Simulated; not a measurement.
# The crystal structure of KBiF₆

KBiF₆ (space group P4₂/mcm, No. 132); a = 5.401 Å and c = 9.627 Å. Cell and atoms were relaxed with r²SCAN.

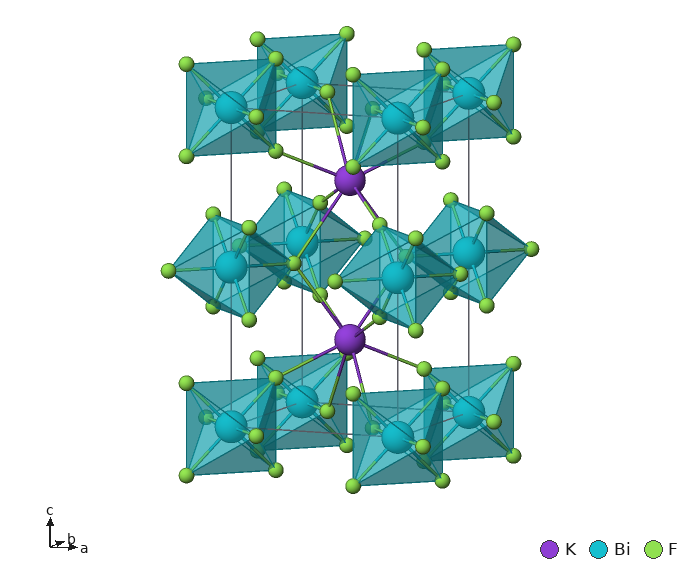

The Bi atoms sit inside the shaded polyhedra. Thin lines mark the conventional cell. Atoms beyond the cell are drawn where they complete the neighbours of those inside.

Around each K lie eight F, four at 2.59 Å and four at 3.01 Å. Around each Bi lie six F, at the corners of an octahedron, 2.00–2.01 Å away. No two BiF₆ octahedra have an atom in common. Taken together, the bonds run through the whole crystal in three dimensions.

With 2 formula units in a cell of 280.8 Å³ the density is 4.28 g/cm³. The structure is taken as given: this run doesn't tell whether it is the form that the compound takes at room conditions.

Run time: 2.4 min on 1 thread of Arm Neoverse V2, shared host (cell relaxation, r2SCAN, KBiF6, 16 atoms, k-mesh 5×5×3, cutoff 500 eV).
